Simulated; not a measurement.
# The complex Li_Mg-Sb_O in MgO (Fm-3m) at charge 0, part 2 of 2

One charge state (0) of a complex in MgO (Fm-3m), run in a cell of 54 host atoms with 1 Mg and 1 O taken out and 1 Li and 1 Sb put in.

Plane-wave PAW DFT, r2SCAN; relaxation and single points of a defect supercell.

So far: The starting structure; Relaxation, r2SCAN.

## 2. Relaxation, r2SCAN (continued)

Level of this step: plane-wave PAW DFT, r2SCAN; relaxation of all atoms of a defect supercell; PAW set soft_1.

Step by step:

| step | energy less that of the first step (eV) | largest force component (eV/Å) |
| --- | --- | --- |
| 1 | 0.0000 | 10.1655 |
| 2 | -6.2972 | 3.1046 |
| 3 | -7.9425 | 0.8140 |
| 4 | -8.2381 | 0.5894 |
| 5 | -8.3585 | 0.5117 |
| 6 | -8.4116 | 0.3974 |
| 7 | -8.4986 | 0.3349 |
| 8 | -8.5567 | 0.1475 |
| 9 | -8.5743 | 0.2479 |
| 10 | -8.6093 | 0.2472 |
| 11 | -8.6212 | 0.0795 |
| 12 | -8.6254 | 0.0538 |
| 13 | -8.6266 | 0.0505 |
| 14 | -8.6272 | 0.0214 |
| 15 | -8.6273 | 0.0054 |

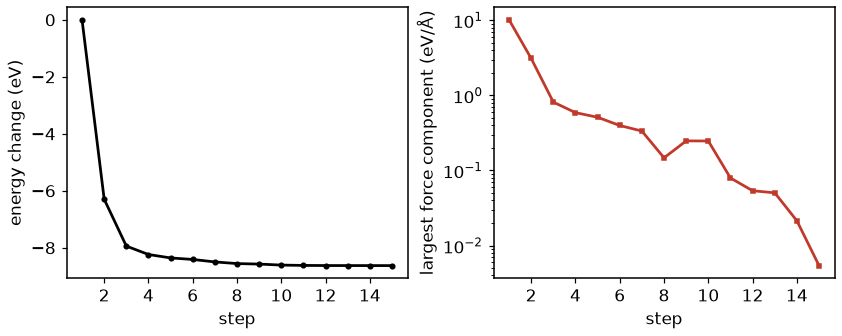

Energy and largest force along the relaxation.

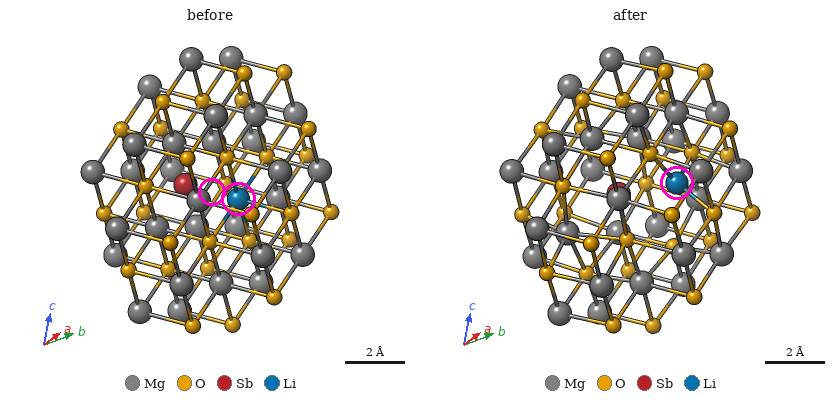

Before and after: the atoms that start within 5 Å of the centre. Li51, which moves most, is ringed if it is among them. A ring with no atom in it marks the empty centre.

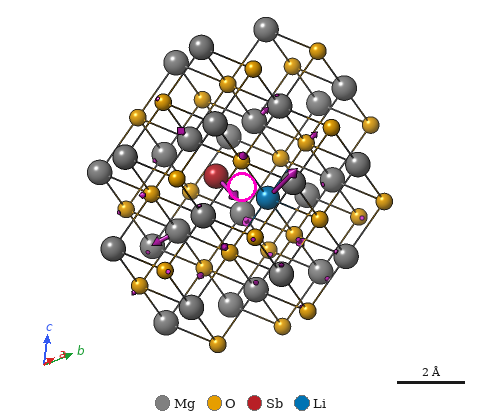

Displacements in the relaxation from the typed sites near the centre, exaggerated, the mean shift taken out; the longest in the cell stands for 0.86 Å. A ring marks the centre wherever it is empty.

The atoms that moved most (Å, from the sites as typed, ahead of the random displacement, the mean shift of all atoms taken out):

| atom | dx | dy | dz | length |
| --- | --- | --- | --- | --- |
| Li51 | 0.504 | 0.464 | 0.519 | 0.859 |
| Sb28 | -0.206 | -0.050 | 0.588 | 0.625 |
| Mg45 | -0.341 | 0.011 | -0.216 | 0.404 |
| Mg33 | -0.011 | -0.289 | -0.026 | 0.291 |
| O32 | -0.003 | -0.263 | 0.041 | 0.266 |
| Mg47 | -0.014 | 0.231 | -0.052 | 0.237 |
| O46 | 0.038 | 0.179 | 0.106 | 0.211 |
| Mg35 | 0.202 | 0.003 | 0.052 | 0.209 |

The largest force component ends at 0.0054 eV/Å, within the tolerance of 0.02 eV/Å. The energy fell by 8.63 eV, counted from the randomly displaced start.

Neighbours of the ideal centre at the end:

| atom | distance (Å) |
| --- | --- |
| Sb28 | 0.517 |
| Li51 | 1.706 |
| O44 | 2.208 |
| Mg35 | 2.514 |
| O34 | 2.532 |
| O46 | 2.552 |
| Mg47 | 2.580 |
| O32 | 2.610 |
| Mg33 | 2.632 |

Among the atoms that came to bonding distance: O44–Sb28 2.26 Å (from 2.98).

## 3. Levels and charges at this geometry

Defect states can disperse in a cell of this size, so the energy is taken again at a 2×2×2 shifted mesh, on the relaxed structure. This run also reports how far each state near the gap is spread.

The sampling is now a 2×2×2 shifted mesh.

File q0.point/input.yaml:

```yaml
crystal:
  checkpoint: "../q0.relax_smeared.run"
  host: checkpoint
basis:
  ecutwfc: 500
  xc_grid: 2
hamiltonian:
  xc: r2scan
  pseudopotentials: { kind: paw, paw: { folder: soft_1 } }
kpoints:
  mp_grid: { grid: [2, 2, 2], shift: [0.5, 0.5, 0.5] }
scf:
  occupations: { method: fermi_dirac, width: 0.01 }
  max_iter: 100
output:
  forces: true
  eigenvalues: true
  charged_corrections:
    epsilon: 3.24
    static_epsilon: 10.37
    defect_position: [0.583333, 0.583333, 0.416667]
  eigenstates: { localisation: true }
  populations: true
  band_densities: [{ bands: [v1, v1] }, { bands: [c1, c1] }]
  write_density: true
  write_potential: true
  volumetric_format: npy
checkpoint:
  read: "../q0.relax_smeared.run"
  write: "../q0.point.run"
  compress: false
  write_wavefunctions: false
  write_every: 100000
```

Launch:

```sh
> dft run input.yaml --threads 4 --pin off --max-ram 7536MiB --backend cpu --events-out ev --progress --plain --runs-dir out
```

Numbers of over 12 decimals in the logs are rounded to 6 here.

Log:

```text
[...]
crystal.checkpoint: the structure is that of <dir>, a `relax` run, at its step 15: its result, under r2scan at a charge of 0 e; 54 atoms read, 0 with a starting moment; crystal.structure_sha256 for this input is
[...]
Crystal: 54 atoms, lattice volume = 502.776 Å³
Basis set: ecut = 500 eV, 12675 PW (Γ), exchange–correlation on 144×144×144 points (8 copies of the dense FFT grid, shifted against one another)
Bands: 271, of which v1, the nominal top of the filled ones, is band 217 counted from 1 (216 counted from 0)
Symmetry: 1 space group operations
[...]
k-points: 4 of 8 (time reversal used)
[...]
SCF iter   7: F=-71650.343024 eV  HF=-71650.343024 eV  |F-HF|=8.56e-9  |Δ(HF+E_count)|=   1.11e-7  Δρ=3.41e-6  dr2=3.52e-8  dr2_τ=5.11e-9  ethr=2.30e-11  ⟨swp⟩=10.2  Hψ=7511  notcnv=0
SCF 1 converged in 7 iterations: F = -71650.343024 eV  dr2 = 3.52e-8
[...]
SCF converged after 7 iterations
Free energy (F): -71650.343024 eV
[...]
Internal energy: -71650.343024 eV  (E = F + TS)
E sigma→0 (E₀):  -71650.343024 eV
Fermi energy:    11.332630 eV
[...]
--- Forces (eV/Å), atoms counted from 1 ---
  atom   1  Mg    -0.00367399    -0.00224991     0.00018758
  atom   2  O     -0.00845330     0.00993652    -0.00853102
  [... 25 atoms left out ...]
  atom  28  Sb    -0.01283556    -0.09257764     0.04550079
  [... 3 atoms left out ...]
  atom  32  O      0.04641959     0.15277410    -0.04696193
  atom  33  Mg     0.00843879    -0.00571064    -0.02409528
  atom  34  O     -0.02723797    -0.01988269    -0.01411798
  atom  35  Mg    -0.01118187    -0.01504340    -0.05053835
  [... 8 atoms left out ...]
  atom  44  O     -0.00106011     0.01892430    -0.03290444
  atom  45  Mg     0.00934041     0.00454975     0.02019876
  atom  46  O     -0.00967722    -0.01250892    -0.02999214
  atom  47  Mg    -0.00165830     0.02909179    -0.01007986
  [... 3 atoms left out ...]
  atom  51  Li    -0.03179842    -0.01334476    -0.02274150
  [... 3 atoms left out ...]
  max |Σ_I F_I| component: 1.85e-2 eV/Å
--- Band table (eV) ---
[...]
[... further k-points left out ...]
--- Löwdin populations: 54 sites ---
  site symbol       q [e]
     0     Mg      8.4225
     1      O      7.4203
  [... 25 atoms left out ...]
    27     Sb     15.9349
  [... 3 atoms left out ...]
    31      O      7.4100
    32     Mg      8.4522
    33      O      7.4278
    34     Mg      8.4387
  [... 8 atoms left out ...]
    43      O      7.1935
    44     Mg      8.4374
    45      O      7.4131
    46     Mg      8.4535
  [... 3 atoms left out ...]
    50     Li      2.3064
  [... 3 atoms left out ...]
  spilling = 0.008508 (of n_electrons = 434.000000)
--- Band densities, each state counted as filled ---
  window                                       electrons  max residual (eV)  cut levels
  bands: [v1, v1]                               2.000000             2.0e-9           0
  bands: [c1, c1]                               2.000000             1.2e-4           0
```

Run time: 60 s. Hardware: 4 threads of Intel Xeon Platinum 8259CL at 2.50GHz (Skylake/Cascade Lake), shared host; peak memory 3.4 GiB.

Under r2SCAN at a 2×2×2 shifted mesh the largest force component on this structure is 0.15 eV/Å, so it isn't at rest in these settings.

States next to the filling edge at the first k-point, on the run's own zero (eigenstates.tsv). The participation number counts the atoms that a state is spread over, of 54; bands count from 0.

| spin | band | energy (eV) | occupation | participation | largest share on | share |
| --- | --- | --- | --- | --- | --- | --- |
| both | 211 | 7.798 | 2.00 | 14.1 | O32 | 0.19 |
| both | 212 | 7.814 | 2.00 | 11.4 | O32 | 0.22 |
| both | 213 | 7.923 | 2.00 | 22.6 | O34 | 0.09 |
| both | 214 | 7.960 | 2.00 | 19.6 | O32 | 0.10 |
| both | 215 | 10.635 | 2.00 | 5.7 | Sb28 | 0.38 |
| both | 216 | 11.059 | 2.00 | 5.4 | Sb28 | 0.39 |
| both | 217 | 11.913 | 0.00 | 5.7 | Sb28 | 0.36 |
| both | 218 | 14.445 | 0.00 | 52.1 | O6 | 0.03 |
| both | 219 | 16.177 | 0.00 | 48.5 | O12 | 0.04 |
| both | 220 | 16.604 | 0.00 | 43.8 | O12 | 0.05 |
| both | 221 | 16.717 | 0.00 | 45.0 | Li51 | 0.04 |

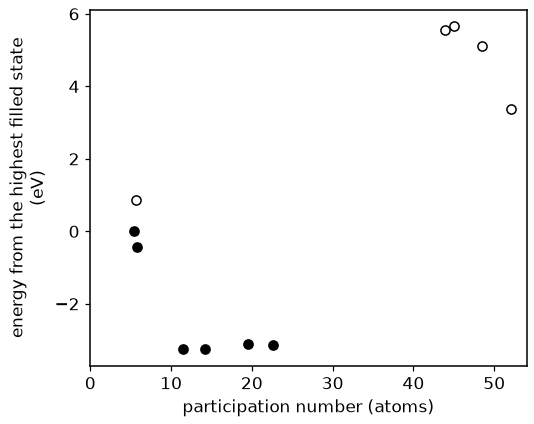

States next to the filling edge at the first k-point: energy against spread. Filled marks are occupied, open marks empty.

Under r2SCAN at the first k-point of a 2×2×2 shifted mesh, the highest filled state is spread over 5 of 54 atoms, and the lowest empty one, 0.85 eV above it, is spread over 6 of 54 atoms.

Valence electrons by atom (Löwdin), nearest atoms first, with the excess over far atoms of the same element, which can also hold differences between inequivalent host sites (the log counts sites from 0):

| atom | distance from the centre (Å) | electrons | excess |
| --- | --- | --- | --- |
| Sb28 | 0.52 | 15.935 | - |
| Li51 | 1.71 | 2.306 | - |
| O44 | 2.21 | 7.193 | -0.233 |
| Mg35 | 2.51 | 8.439 | 0.005 |
| O34 | 2.53 | 7.428 | 0.001 |
| O46 | 2.55 | 7.413 | -0.014 |
| Mg47 | 2.58 | 8.454 | 0.020 |
| O32 | 2.61 | 7.410 | -0.017 |

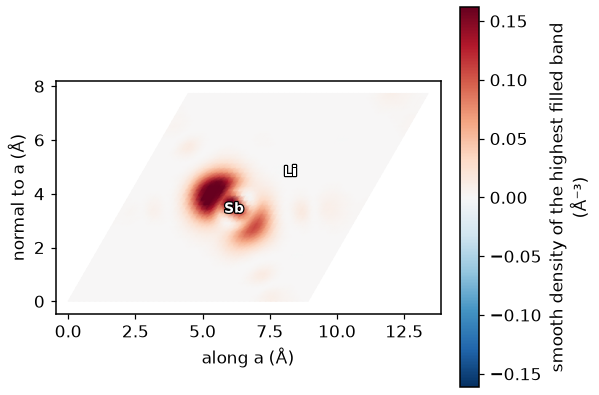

Smooth density of the highest filled band in the ab plane at fractional z = 0.417, through the centre, with atoms of Sb and Li within 0.45 Å of it.

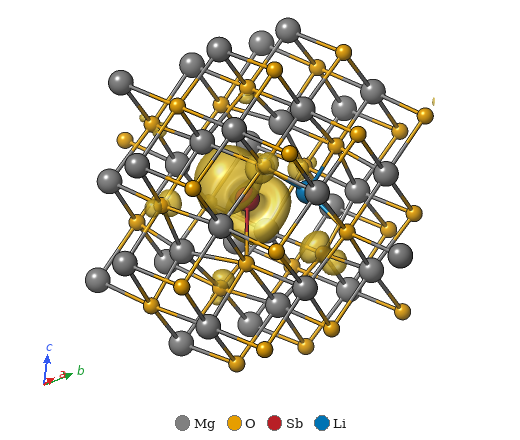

Surface of smooth density of the highest filled band = 0.065 Å⁻³, which holds about 50 % of the integral of its size. Atoms within 5.5 Å of the centre are drawn.

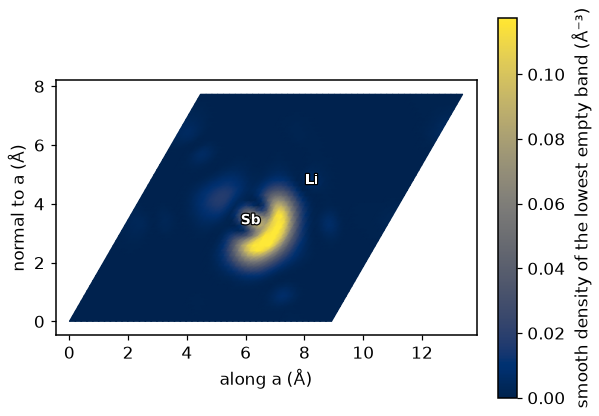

Smooth density of the lowest empty band in the ab plane at fractional z = 0.417, through the centre, with atoms of Sb and Li within 0.45 Å of it.

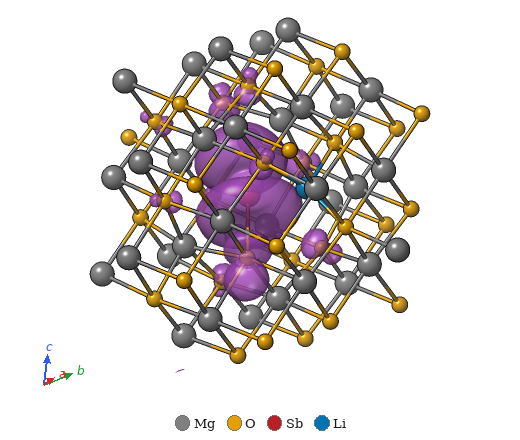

Surface of smooth density of the lowest empty band = 0.028 Å⁻³, which holds about 70 % of the integral of its size. Atoms within 5.5 Å of the centre are drawn.

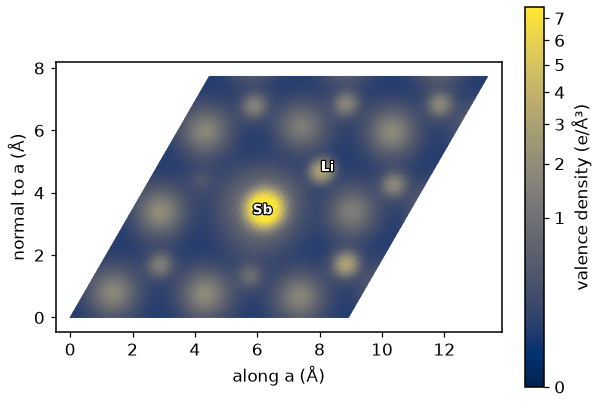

Valence density in the ab plane at fractional z = 0.417, through the centre, with atoms of Sb and Li within 0.45 Å of it. It is the smooth field of the valence electrons, not physical close to the nuclei. The colour scale is stretched toward low values.

From the caveats of place-levels on the r2SCAN run of this state at a 2×2×2 shifted mesh, each cut to its opening words:

- charge 0: its alignment with the host at atomic sites is doubtful: the cell is too small to show whether the defect's potential has decayed: take a larger one
- charge 0: the far atoms show a dipole or second moment of the defect's charge, for which the correction takes or leaves out 1.844 eV: further moments aren't read, and [...]

## 4. What came out

| Property | Result |
| --- | --- |
| charge | 0 |
| total moment | none, the run has no spin polarisation |
| energy over the lowest state of this charge, uncorrected | 0.31 eV |
| energy gained in the first finished relaxation of this state as set up | 8.63 eV, from the randomly displaced start |
| largest displacement from the ideal sites | 0.86 Å |
| atoms nearest to the centre | Sb 0.52, Li 1.71, O 2.21, Mg 2.51, O 2.53, O 2.55, Mg 2.58, O 2.61 Å |
| highest filled state at the first k-point | spread over 5 of 54 atoms |
| lowest empty state at the first k-point | 0.85 eV above it, spread over 6 of 54 atoms |

What this shows: At charge 0 the cell relaxes by 8.63 eV from its start (a figure that depends in part on that start) in its first finished relaxation; after the last one (r2SCAN) atoms stand up to 0.86 Å from the ideal sites; at the first k-point the highest filled state is spread over 5 of 54 atoms and the lowest empty one lies 0.85 eV above it. place-levels (r2SCAN) holds charge 0 at 2 μB (lowest) and 0 μB (0.31 eV over the lowest), and puts (+1/0) at 2.69 eV and (0/−1) at 3.33 eV above the valence top, with a gap of 5.68 eV. Another run of this charge, with another spin or start, lies 0.31 eV lower under r2SCAN at a 2×2×2 shifted mesh, so this is not the ground state. The energy fell by 8.627 eV from the randomly displaced start; against the sites as typed, Li51 ends farthest off, by 0.86 Å, once the mean shift is taken out. Fixed occupations did not converge here, and a width of 0.01 eV did. Keep in mind: the images are only 8.9 Å apart; r2SCAN makes the gap too small and tends to spread out bound carriers; spin–orbit coupling, which can matter with heavy atoms, is left out; force components of up to 0.15 eV/Å remain in a run at the final settings.

[Logs are printed without paths, hosts, clocks, repeated set-up lines and the standing remarks that a program may print on its own settings, such as how far it seeks lower states.]

[Hosts, paths, dates, database ids (printed as entryN), source tags and the programs' standing remarks are cut or masked in the printed files.]

[A defect's name tells the site on which it was built; relaxed atoms can leave that site.]

[For some hosts the program warned that the k-mesh of the response run may be too coarse for force constants and the static dielectric constant; such warnings are not shown here.]
